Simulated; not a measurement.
# Simulated XPS, UPS and emission spectra of RbBr, part 4 of 4

Aim: the valence spectrum of RbBr from He I to hard X-rays, and which orbitals make each feature.

DFT, PBE, plane-wave PAW, default files, scalar-relativistic (the session's first sound run).

So far. Step 6 (With PBEsol): At this level the gap is 4.21 eV on the path. Step 7 (Other settings): The gap on the k-mesh moves by 0.00 eV at most against the base run, and the converged energy is the same to the last digits.

The database entry behind the starting cell differs from later determinations by our own check (about 0.5 % short), so it need not match the best structure at ambient conditions.

**8. Other settings**

This step: DFT, PBE, plane-wave PAW, default files, scalar-relativistic; changed: scf.mixing.algorithm = "anderson", scf.mixing.beta = 0.1, scf.mixing.ndim = 2.

Some settings are changed to see whether the read-outs move.

Contents of input.yaml:

```yaml
crystal:
  lattice:
    - [0.0, 3.427, 3.427]
    - [3.427, 0.0, 3.427]
    - [3.427, 3.427, 0.0]
  atoms:
    - { symbol: Rb, position: [0.0, 0.0, 0.0] }
    - { symbol: Br, position: [0.5, 0.5, 0.5] }
kpoints:
  mp_grid: { grid: [8, 8, 8] }
scf:
  occupations: { method: fermi_dirac, width: 0.02 }
  n_extra_bands: 8
  mixing: { algorithm: anderson, beta: 0.1, ndim: 2 }
hamiltonian:
  xc: pbe
  pseudopotentials: { kind: paw }
output:
  forces: true
  stress: true
  dos:
    projected: true
    de: 0.05
    e_range: [-36, 12]
    nscf_kmesh: { grid: [12, 12, 12] }
```

Started as:

```console
$ dft run input.yaml --threads 2 --pin off --max-ram 4096MiB --backend cpu --events-out ev --progress --plain --runs-dir out
```

Numbers of over 12 decimals in the logs are rounded to 6 here.

The log of the run:

```text
[...]
Crystal: 2 atoms, lattice volume = 80.496 Å³
Basis set: ecut = 420 eV, 1591 PW (Γ), exchange–correlation on 72×72×72 points (8 copies of the dense FFT grid, shifted against one another)
Bands: 16, of which v1, the nominal top of the filled ones, is band 8 counted from 1 (7 counted from 0)
Symmetry: 48 space group operations
[...]
k-points: 29 of 512
[...]
SCF iter   1: F=—  HF=-6054.053019 eV  |F-HF|=—  |Δ(HF+E_count)|=         —  Δρ=2.59e-4  dr2=9.24e-5  ethr=1.77e-3  ⟨swp⟩=8.9  Hψ=3161  notcnv=0
[...]
SCF iter   8: F=-6054.053345 eV  HF=-6054.053345 eV  |F-HF|=2.44e-7  |Δ(HF+E_count)|=   2.12e-7  Δρ=1.06e-5  dr2=9.15e-8  ethr=6.25e-10  ⟨swp⟩=8.1  Hψ=2367  notcnv=0
SCF 1 converged in 8 iterations: F = -6054.053345 eV  dr2 = 9.15e-8
[...]
SCF converged after 8 iterations
[...]
Free energy (F): -6054.053345 eV
[...]
Internal energy: -6054.053345 eV  (E = F + TS)
E sigma→0 (E₀):  -6054.053345 eV
Fermi energy:    3.421134 eV
[...]
--- Stress (GPa, compression-positive) ---
        1.001114      -0.000000      -0.000000
        0.000000       1.001114       0.000000
        0.000000       0.000000       1.001114
  P = ⅓ Tr σ = 1.0011 GPa (10.011 kbar)
--- Band table (eV; the first three rows and the last of 29) ---
  k-point 0: bands = [... 4 lower, -7.2697, 1.2194, 1.2194, 1.2194, 5.5844, 8.5027, 8.5027, 8.5027, ... 4 higher]
  k-point 1: bands = [... 4 lower, -7.2626, 1.0346, 1.1636, 1.1636, 5.9622, 8.4062, 8.6884, 8.6884, ... 4 higher]
  k-point 2: bands = [... 4 lower, -7.2456, 0.6597, 1.0349, 1.0349, 6.8533, 8.3694, 9.2233, 9.2233, ... 4 higher]
  k-point 28: bands = [... 4 lower, -7.2511, 0.7277, 0.8728, 0.8728, 8.3027, 8.3027, 9.4863, 9.8401, ... 4 higher]
```

The job ended after 3.3 s (2 threads of Arm Neoverse V1, shared host; peak memory 0.32 GiB; 6.3 s of CPU time).

The DOS has structure finer than the step of the table below, so its rows give means over 2.5 eV, whole bins alone (the curve runs from -25.9 to 10.6 eV). Peaks (eV: height): total -24.37: 20, -12.17: 19.7, -8.47: 29.1, -0.27: 15.4; Rb 4p -8.47: 28.6; Br 4p -0.67: 5.21, -0.27: 15.0; Br 4s -12.17: 18.2; Rb 5s -12.17: 1.22, -0.67: 0.476, 6.93: 0.735, 7.43: 1.03.

* holds the states left over by the projection beside any projected weight of its own. DOS against E, zero at the valence-band maximum; means over each step; values in states/eV/cell:

```
E (eV)    total    Rb 4p   Br 4p    Br 4s    Rb 5s  Rb 5p*  Rb 4s
 -15.0        0        0       0        0        0       0      0
 -12.5    0.800   0.0127  2.0e-4    0.738   0.0489       0      0
 -10.0  0.00970  0.00942  2.5e-4        0   2.1e-5       0      0
  -7.5     2.39     2.35  0.0220   0.0161  0.00417  3.6e-4      0
  -5.0        0        0       0        0        0       0      0
  -2.5        0        0       0        0        0       0      0
   0.0     2.40        0    2.29  0.00253   0.0651  0.0444      0
   2.5        0        0       0        0        0       0      0
   5.0    0.301        0  0.0121   0.0217    0.127   0.140      0
   7.5     1.99        0  0.0459   0.0191    0.441    1.49      0
```

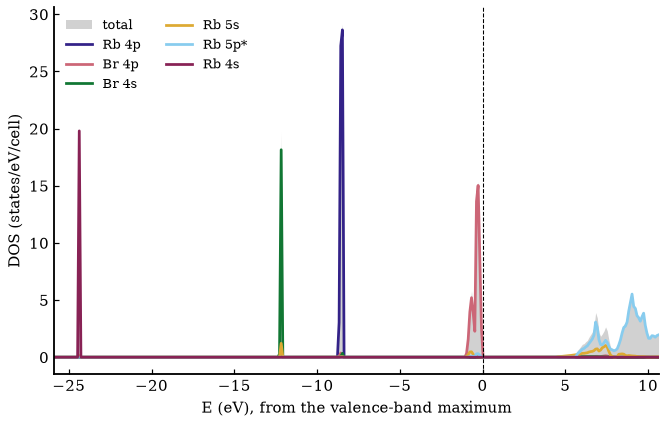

DOS, plotted against E.

Side by side:

```
              quantity  this run  base run  difference
gap on the k-mesh (eV)    4.3650    4.3648      1.8e-4
```

The gap on the k-mesh moves by 0.00 eV at most against the base run, and the converged energy is the same to the last digits.

**9. What came out**

- least gap on the mesh and the path: 4.36 eV
- strongest listed peak within 13 eV of the zero, at 1486.7 eV: 8.5 eV binding, mostly Rb 4p
- strongest listed peak within 13 eV of the zero, at 21.2 eV: 0.3 eV binding, mostly Br 4p
- PBE (5.5 s on 2 threads): gap 4.36 eV, highest Al Kα peak within 13 eV at 8.5 eV (Rb 4p)
- spin–orbit (49 s on 2 threads): gap 4.20 eV, highest Al Kα peak within 13 eV at 8.4 eV (Rb 4p)
- HSE06 (18 s on 2 threads): gap 5.52 eV on a coarse mesh, an upper bound, highest Al Kα peak within 13 eV at 9.1 eV (Rb 4p)
- r²SCAN (9.9 s on 2 threads): gap 4.97 eV, highest Al Kα peak within 13 eV at 8.7 eV (Rb 4p)
- PBEsol (5 s on 2 threads): gap 4.21 eV, highest Al Kα peak within 13 eV at 8.5 eV (Rb 4p)
- other settings (3.1 s on 2 threads): gap 4.36 eV, highest Al Kα peak within 13 eV at 8.5 eV (Rb 4p)
- other settings #2 (3.3 s on 2 threads): gap 4.37 eV, highest Al Kα peak within 13 eV at 0.3 eV (Br 4p)

RbBr is an insulator or semiconductor at the base level (gap 4.36 eV), and its valence spectrum changes with photon energy as the shells' cross sections do. At 1486.7 eV the valence spectrum has its highest listed peaks within 13 eV at 0.3 eV (Br 4p), 8.5 eV (Rb 4p) and 12.2 eV (Br 4s). The shell named is the one with most of the intensity, cross sections included, not always the one with most states there. In the main run, from 1486.7 eV towards hard X-rays the Rb 4s share grows by 16 points, as its cross section falls more slowly with photon energy than those of the shells it gains on. With spin-orbit coupling on, the gap on the path moves from 4.36 to 4.20 eV. On its own mesh the hybrid gives a gap of 5.52 eV; that mesh may miss the band edges, so it is an upper bound and isn't set against the base run's. With r²SCAN, the gap on the path moves from 4.36 to 4.97 eV. With PBEsol, the gap on the path moves from 4.36 to 4.21 eV. At 21.2 eV the area is led by Br 4p (100 %), at 9251.7 eV by Rb 4s (33 %), a shell that the model's window at 21.2 eV leaves out. These are Kohn–Sham levels; self-energy shifts and satellites are missing. Each run has its own recipe for the spectra (widths, photon energies, in some runs the light), so peak heights and places can differ between runs for that reason too. Semilocal Kohn–Sham gaps are too small as a rule.

[Logs are printed without paths, hosts, clocks, repeated set-up lines and the standing remarks that a program may print on its own settings, such as how far it seeks lower states.]

[Hosts, paths, dates, database ids (printed as entryN), source tags and the programs' standing remarks are cut or masked in the printed files.]

[Maps of the electrostatic potential energy from the program leave out the sawtooth potential of an applied field or a dipole correction, so their vacuum need not be flat; work functions include it.]

[Peak lists hold at most the 14 tallest peaks of each spectrum; further lines can be left out.]
